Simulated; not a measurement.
## Molecular dynamics, with input and output: CH5ClGaN (part 1 of 2)

CH5ClGaN, computed with RKS r2SCAN/6-31G*.

The geometry comes from this level: PBE0-D4/def2-TZVP. Figures and captions count atoms from 1; the log counts them from 0 in places.

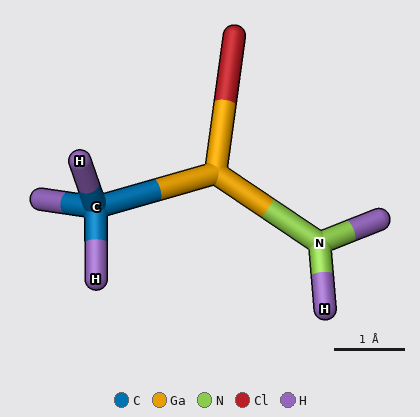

Fig. 1: The input geometry (stick view, seen at a tilt). Sticks mark near contacts.

### Input
```yaml
crystal:
  periodic: [false, false, false]
  atoms:
    - {symbol: C, position_ang: [0.118575, 1.341674, -0.788852]}
    - {symbol: Ga, position_ang: [0.110491, -0.512933, -0.199796]}
    - {symbol: N, position_ang: [-0.303389, -1.158537, 1.433611]}
    - {symbol: Cl, position_ang: [0.647646, -2.079446, -1.585306]}
    - {symbol: H, position_ang: [-0.545380, 1.458092, -1.646942]}
    - {symbol: H, position_ang: [1.124877, 1.622366, -1.104527]}
    - {symbol: H, position_ang: [-0.204767, 2.014661, 0.005779]}
    - {symbol: H, position_ang: [-0.579911, -0.592666, 2.216709]}
    - {symbol: H, position_ang: [-0.279740, -2.139610, 1.652123]}
basis:
  gaussian: {orbitals: "6-31G*"}
hamiltonian: {xc: {name: r2SCAN}}
md: {timestep: 1 fs, n_steps: 30, ensemble: nvt_langevin, temperature: 1000, initial_velocities: maxwell_boltzmann, friction: 0.01, seed: 328}
```

Run on 4 threads of Arm Neoverse V2, 23 GiB of memory available, shared host.

Command:
```bash
dft run in.yaml --threads 4 --pin off --events-out ev --progress --plain --max-ram 10444MiB
```

### The program's output
```
Functional definition: r2SCAN
  name "r2SCAN"
  cite "Furness, Kaplan, Ning, Perdew & Sun, J. Phys. Chem. Lett. 11, 8208 (2020) doi:10.1021/acs.jpclett.0c02405"
  cite "Furness, Kaplan, Ning, Perdew & Sun, J. Phys. Chem. Lett. 11, 9248 (2020) doi:10.1021/acs.jpclett.0c03077"
  parent r2scan
  parameter k0 = 0.174
  parameter k1 = 0.065
  parameter a1 = 4.9479
  exchange = r2scan_x(k0 = k0, k1 = k1, a1 = a1)
  correlation = r2scan_c
1190 factors; their error is unknown
mean field evaluation 1: about -67488.7114 eV, gradient 7.7e1 eV
mean field evaluation 2: about -67455.0387 eV, gradient 1.3e2 eV
mean field evaluation 4: about -67500.5992 eV, gradient 8.9e0 eV
mean field evaluation 8: about -67500.7916 eV, gradient 2.4e-1 eV
mean field evaluation 16: about -67500.7540 eV, gradient 1.2e-4 eV
mean field -67500.75403274 eV, -2480.6069570487 hartree, gradient 7.4e-6 eV, S^2 0.000000; 0 other end points of the search recorded, 0 dependent functions left out
the calculation of the forces begins
reference -67500.75404699 eV, -2480.6069575725 hartree; 33, 33 occupied and 61, 61 virtual orbitals, 1190 factors
md step     0: t =     0.00 fs  T =   888.9 K  F+E_penalty+E_count = -67500.75403274 eV  E_kin = 1.034080 eV  (30 SCF iters)
these checks for a lower state are left out or cut short: starts, cluster_reference, orbital_swaps, neighbouring_geometries, increment
1190 factors; their error is unknown
mean field -67500.69325502 eV, -2480.6047235087 hartree, gradient 2.6e-5 eV, S^2 0.000000; 0 other end points of the search recorded, 0 dependent functions left out
the calculation of the forces begins
reference -67500.69326930 eV, -2480.6047240337 hartree; 33, 33 occupied and 61, 61 virtual orbitals, 1190 factors
md step     1: t =     1.00 fs  T =   930.6 K  F+E_penalty+E_count = -67500.69325502 eV  E_kin = 1.082568 eV  (31 SCF iters)
[... from here on the SCF iterations and repeated set-up lines of each step are left out, up to the last step ...]
md step     2: t =     2.00 fs  T =   856.4 K  F+E_penalty+E_count = -67500.58493293 eV  E_kin = 0.996337 eV  (31 SCF iters)
md step     3: t =     3.00 fs  T =   843.2 K  F+E_penalty+E_count = -67500.53592783 eV  E_kin = 0.980954 eV  (30 SCF iters)
md step     4: t =     4.00 fs  T =   766.1 K  F+E_penalty+E_count = -67500.49481450 eV  E_kin = 0.891254 eV  (30 SCF iters)
md step     5: t =     5.00 fs  T =   743.1 K  F+E_penalty+E_count = -67500.40255675 eV  E_kin = 0.864488 eV  (31 SCF iters)
md step     6: t =     6.00 fs  T =   688.8 K  F+E_penalty+E_count = -67500.28502404 eV  E_kin = 0.801254 eV  (30 SCF iters)
md step     7: t =     7.00 fs  T =   630.5 K  F+E_penalty+E_count = -67500.19341932 eV  E_kin = 0.733429 eV  (31 SCF iters)
md step     8: t =     8.00 fs  T =   695.2 K  F+E_penalty+E_count = -67500.17405607 eV  E_kin = 0.808789 eV  (30 SCF iters)
md step     9: t =     9.00 fs  T =   792.1 K  F+E_penalty+E_count = -67500.20588402 eV  E_kin = 0.921432 eV  (31 SCF iters)
md step    10: t =    10.00 fs  T =   880.0 K  F+E_penalty+E_count = -67500.23633896 eV  E_kin = 1.023682 eV  (31 SCF iters)
md step    11: t =    11.00 fs  T =   896.2 K  F+E_penalty+E_count = -67500.23082282 eV  E_kin = 1.042629 eV  (30 SCF iters)
md step    12: t =    12.00 fs  T =   752.2 K  F+E_penalty+E_count = -67500.20517864 eV  E_kin = 0.875076 eV  (30 SCF iters)
md step    13: t =    13.00 fs  T =   744.9 K  F+E_penalty+E_count = -67500.21812641 eV  E_kin = 0.866545 eV  (31 SCF iters)
md step    14: t =    14.00 fs  T =   839.3 K  F+E_penalty+E_count = -67500.24571391 eV  E_kin = 0.976407 eV  (31 SCF iters)
md step    15: t =    15.00 fs  T =   926.3 K  F+E_penalty+E_count = -67500.25266965 eV  E_kin = 1.077579 eV  (31 SCF iters)
md step    16: t =    16.00 fs  T =   955.7 K  F+E_penalty+E_count = -67500.25442962 eV  E_kin = 1.111792 eV  (32 SCF iters)
md step    17: t =    17.00 fs  T =  1044.9 K  F+E_penalty+E_count = -67500.27988121 eV  E_kin = 1.215523 eV  (31 SCF iters)
md step    18: t =    18.00 fs  T =  1122.7 K  F+E_penalty+E_count = -67500.32374177 eV  E_kin = 1.306034 eV  (31 SCF iters)
md step    19: t =    19.00 fs  T =  1121.1 K  F+E_penalty+E_count = -67500.36786874 eV  E_kin = 1.304220 eV  (31 SCF iters)
md step    20: t =    20.00 fs  T =  1149.3 K  F+E_penalty+E_count = -67500.40035921 eV  E_kin = 1.337043 eV  (31 SCF iters)
md step    21: t =    21.00 fs  T =  1232.7 K  F+E_penalty+E_count = -67500.45036769 eV  E_kin = 1.434036 eV  (31 SCF iters)
md step    22: t =    22.00 fs  T =  1315.8 K  F+E_penalty+E_count = -67500.51365953 eV  E_kin = 1.530734 eV  (31 SCF iters)
md step    23: t =    23.00 fs  T =  1359.1 K  F+E_penalty+E_count = -67500.51675229 eV  E_kin = 1.581120 eV  (31 SCF iters)
md step    24: t =    24.00 fs  T =  1256.2 K  F+E_penalty+E_count = -67500.45727706 eV  E_kin = 1.461381 eV  (31 SCF iters)
md step    25: t =    25.00 fs  T =  1234.1 K  F+E_penalty+E_count = -67500.38692784 eV  E_kin = 1.435662 eV  (32 SCF iters)
md step    26: t =    26.00 fs  T =  1171.6 K  F+E_penalty+E_count = -67500.30422858 eV  E_kin = 1.363006 eV  (31 SCF iters)
md step    27: t =    27.00 fs  T =  1001.5 K  F+E_penalty+E_count = -67500.18821115 eV  E_kin = 1.165038 eV  (31 SCF iters)
md step    28: t =    28.00 fs  T =   859.3 K  F+E_penalty+E_count = -67500.05666894 eV  E_kin = 0.999683 eV  (30 SCF iters)
md step    29: t =    29.00 fs  T =   768.1 K  F+E_penalty+E_count = -67499.91341276 eV  E_kin = 0.893609 eV  (31 SCF iters)
these checks for a lower state are left out or cut short: starts, cluster_reference, orbital_swaps, neighbouring_geometries, increment
1190 factors; their error is unknown
mean field -67499.82370204 eV, -2480.5727680260 hartree, gradient 1.6e-5 eV, S^2 0.000000; 0 other end points of the search recorded, 0 dependent functions left out
the calculation of the forces begins
reference -67499.82371581 eV, -2480.5727685323 hartree; 33, 33 occupied and 61, 61 virtual orbitals, 1190 factors
1190 factors; their error is unknown
mean field evaluation 256: about -67499.5990 eV, gradient 1.0e1 eV
mean field -67499.82370204 eV, -2480.5727680260 hartree, gradient 2.0e-5 eV, S^2 0.000000; 1 other end points of the search recorded, 0 dependent functions left out
the calculation of the forces begins
reference -67499.82371581 eV, -2480.5727685323 hartree; 33, 33 occupied and 61, 61 virtual orbitals, 1190 factors
md step    30: t =    30.00 fs  T =   759.5 K  F+E_penalty+E_count = -67499.82370204 eV  E_kin = 0.883578 eV  (30 SCF iters)
```

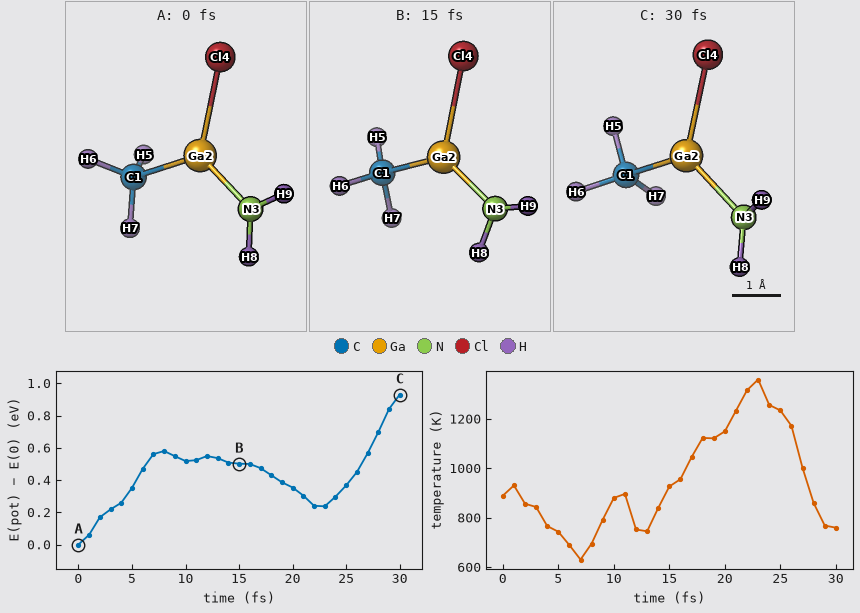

Fig. 2: Frames of the molecular dynamics (ball-and-stick, seen at a tilt) above the curves, on which the letters mark them. The trajectory kept here has 31 frames over 30 fs. The temperature starts at 889 K, ranges from 630 to 1359 K and averages 1080 K over the second half. The potential energy ends 0.930 eV above its first value. After an unweighted best fit of the last frame on the first, the root-mean-square displacement is 0.55 Å, and H5 has moved furthest (0.94 Å).

```
Total energy: -67499.82371581 eV, -2480.5727685323 hartree
Atom 0 at    -0.182866     1.280844    -0.648297 Å, force    -0.681056     0.159498    -0.369228 eV/Å
Atom 1 at     0.205171    -0.587923    -0.153779 Å, force    -0.622638     0.765701     1.373114 eV/Å
Atom 2 at    -0.460796    -1.340306     1.435953 Å, force     1.775178    -2.082269     1.480036 eV/Å
Atom 3 at     0.755845    -1.892532    -1.821911 Å, force    -0.037482     0.101806     0.508738 eV/Å
Atom 4 at     0.156838     1.185514    -1.664312 Å, force    -0.700381    -0.173247    -1.357350 eV/Å
Atom 5 at     0.407426     2.199500    -0.450414 Å, force    -0.536852    -0.530300     1.232596 eV/Å
Atom 6 at    -1.335200     1.400587    -0.582966 Å, force     1.946208     0.137020    -0.204818 eV/Å
Atom 7 at    -0.566563    -0.971718     2.435008 Å, force     0.263208     0.147719    -2.188024 eV/Å
Atom 8 at     0.103401    -2.249057     1.609567 Å, force    -1.406185     1.474071    -0.475066 eV/Å
Dipole moment:     0.086687     0.303774     0.463820 e Å
```

### Trajectory as extended XYZ (Å, eV, eV/Å), 23 of the 31 frames kept, from step=0 to step=30
```
9
Properties=species:S:1:pos:R:3:forces:R:3 step=0 time_fs=0.0 energy=-67500.75403 temperature=888.9
C     0.1186    1.3417   -0.7889    0.0063  -0.1275   0.0224
Ga    0.1105   -0.5129   -0.1998   -0.0347   0.1829   0.0635
N    -0.3034   -1.1585    1.4336    0.0547   0.0746  -0.2124
Cl    0.6476   -2.0794   -1.5853    0.0406  -0.1267  -0.1004
H    -0.5454    1.4581   -1.6469   -0.0923   0.0009  -0.1023
H     1.1249    1.6224   -1.1045    0.1321   0.0220  -0.0304
H    -0.2048    2.0147    0.0058   -0.0449   0.0769   0.1147
H    -0.5799   -0.5927    2.2167   -0.0736   0.1719   0.2019
H    -0.2797   -2.1396    1.6521    0.0118  -0.2749   0.0429
9
Properties=species:S:1:pos:R:3:forces:R:3 step=1 time_fs=1.0 energy=-67500.69326 temperature=930.6
C     0.1095    1.3360   -0.7890    0.4701  -1.1658  -0.9257
Ga    0.1116   -0.5129   -0.1944    0.0286   0.0235  -0.3557
N    -0.3027   -1.1640    1.4227   -0.1107  -0.7285   0.6160
Cl    0.6483   -2.0731   -1.5917    0.0483  -0.1312  -0.0980
H    -0.5052    1.4590   -1.6773   -0.2889   0.0005  -0.0852
H     1.1181    1.6157   -1.0701    0.4212   0.1155  -0.0089
H    -0.2222    1.9426    0.0004   -0.5954   1.1632   1.1449
H    -0.5725   -0.5844    2.2019   -0.0474   0.1992   0.1001
H    -0.2946   -2.1514    1.6993    0.0743   0.5236  -0.3874
9
Properties=species:S:1:pos:R:3:forces:R:3 step=3 time_fs=3.0 energy=-67500.53593 temperature=843.2
C     0.0929    1.3206   -0.7914    0.7505  -1.3231  -1.2841
Ga    0.1129   -0.5136   -0.1839    0.1760  -0.3493  -1.1814
N    -0.3028   -1.1790    1.4035   -0.5422  -0.6786   2.1752
Cl    0.6504   -2.0610   -1.6065    0.0584  -0.1363  -0.0817
H    -0.4387    1.4739   -1.7347   -0.4051  -0.0622   0.3003
H     1.1159    1.6054   -1.0005    0.5014   0.2196   0.1733
H    -0.2796    1.8276    0.0392   -0.8480   1.6156   1.1901
H    -0.5531   -0.5508    2.1729    0.0984  -0.1274  -0.3964
H    -0.3259   -2.1462    1.7791    0.2108   0.8419  -0.8953
9
Properties=species:S:1:pos:R:3:forces:R:3 step=4 time_fs=4.0 energy=-67500.49481 temperature=766.1
C     0.0855    1.3126   -0.7942    0.4812  -0.5237  -0.1080
Ga    0.1134   -0.5142   -0.1791    0.2531  -0.4930  -1.5548
N    -0.3021   -1.1865    1.3951   -0.7170  -0.2265   2.7193
Cl    0.6517   -2.0548   -1.6138    0.0638  -0.1411  -0.0784
H    -0.4110    1.4815   -1.7569   -0.4529  -0.0922   0.4420
H     1.1212    1.6044   -0.9668    0.2481   0.2106   0.2980
H    -0.3266    1.7959    0.0815   -0.2869   0.9920  -0.1489
H    -0.5419   -0.5289    2.1547    0.1519  -0.3377  -0.6033
H    -0.3396   -2.1315    1.8120    0.2587   0.6116  -0.9659
9
Properties=species:S:1:pos:R:3:forces:R:3 step=5 time_fs=5.0 energy=-67500.40256 temperature=743.1
C     0.0789    1.3044   -0.7975    0.2345   0.1028   0.9571
Ga    0.1145   -0.5150   -0.1742    0.3183  -0.6028  -1.8873
N    -0.3016   -1.1933    1.3881   -0.7335   0.0094   2.7487
Cl    0.6531   -2.0481   -1.6211    0.0688  -0.1440  -0.0752
H    -0.3832    1.4879   -1.7761   -0.5088  -0.1213   0.5172
H     1.1258    1.6035   -0.9322    0.0020   0.1983   0.3812
H    -0.3762    1.7743    0.1181    0.2596   0.5135  -1.2921
H    -0.5247   -0.5173    2.1293    0.0697  -0.1833  -0.4043
H    -0.3500   -2.1128    1.8393    0.2896   0.2275  -0.9453
9
Properties=species:S:1:pos:R:3:forces:R:3 step=7 time_fs=7.0 energy=-67500.19342 temperature=630.5
C     0.0671    1.2868   -0.8011   -0.0073   0.7031   2.1054
Ga    0.1178   -0.5175   -0.1645    0.3956  -0.8364  -2.3523
N    -0.3026   -1.2068    1.3799   -0.5224   0.4835   1.7290
Cl    0.6551   -2.0336   -1.6361    0.0803  -0.1460  -0.0689
H    -0.3348    1.4918   -1.7993   -0.5568  -0.1539   0.4596
H     1.1230    1.6031   -0.8428   -0.2167   0.2049   0.3093
H    -0.4595    1.7455    0.1440    0.7810   0.1355  -2.2293
H    -0.4939   -0.5017    2.0653   -0.2223   0.5830   0.5158
H    -0.3655   -2.0704    1.8762    0.2685  -0.9736  -0.4687
9
Properties=species:S:1:pos:R:3:forces:R:3 step=8 time_fs=8.0 energy=-67500.17406 temperature=695.2
C     0.0580    1.2785   -0.7994    0.4215   0.8712   2.2942
Ga    0.1197   -0.5191   -0.1604    0.4174  -0.9359  -2.5381
N    -0.3030   -1.2133    1.3762   -0.4904   0.7522   1.4989
Cl    0.6564   -2.0273   -1.6437    0.0851  -0.1378  -0.0603
H    -0.3188    1.4908   -1.7998   -0.5151  -0.1454   0.2550
H     1.1259    1.6056   -0.7831   -0.6365   0.1085   0.1519
H    -0.4950    1.7358    0.1225    0.7489   0.1508  -2.0584
H    -0.4805   -0.4870    2.0396   -0.2723   0.5749   0.6923
H    -0.3646   -2.0639    1.8807    0.2414  -1.2386  -0.2355
```

The run behind this (9 atoms in its input) needed 49 s on 4 threads of Arm Neoverse V2. The machine was shared with other jobs. The program was a development build.
